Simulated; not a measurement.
# How much light does one layer of ZnCl₂ absorb?

A sheet of ZnCl₂, a = 3.729 Å in the plane. Its cell was built from a single layer of CdCl₂, with all Cd replaced by Zn. The program computed the response with r²SCAN, for independent particles, on a mesh of 14 × 14 × 1 k-points, with Gaussian lines of 0.25 eV full width. The curve is for a free sheet in a vacuum, with light falling on it at a right angle.

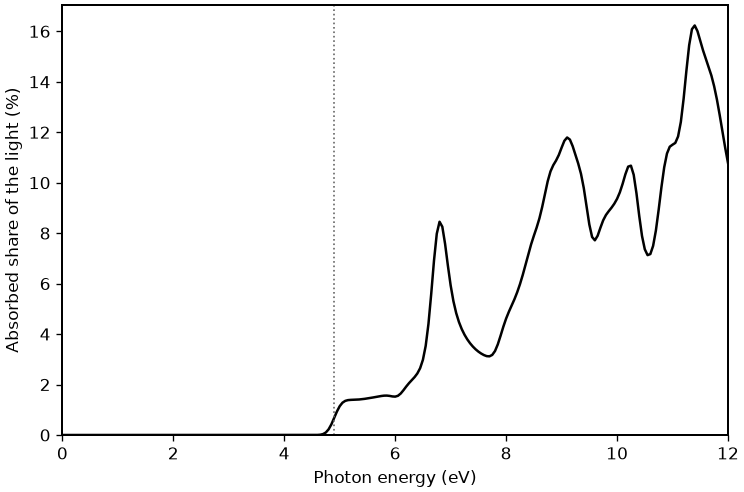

The dotted line marks the smallest vertical gap on the mesh, 4.90 eV. In the range drawn absorption is strongest at 11.4 eV, where the sheet takes up 16.2 % of the light. The first maximum lies at 6.8 eV with 8.5 %.

The attraction between electron and hole, which binds excitons especially strongly in sheets, is left out. Local fields are left out too. r²SCAN as a rule gives too small a gap, which the missing attraction, strong in sheets, offsets in part. Whether the sheet is stable in this form isn't tested.

The run (SCF and optical response, r2SCAN, ZnCl2, 3 atoms, k-mesh 7×7×1, cutoff 500 eV, dense mesh 14×14×1) took 1.7 min on 4 threads of Intel Xeon 6975P-C (Granite Rapids), shared host.
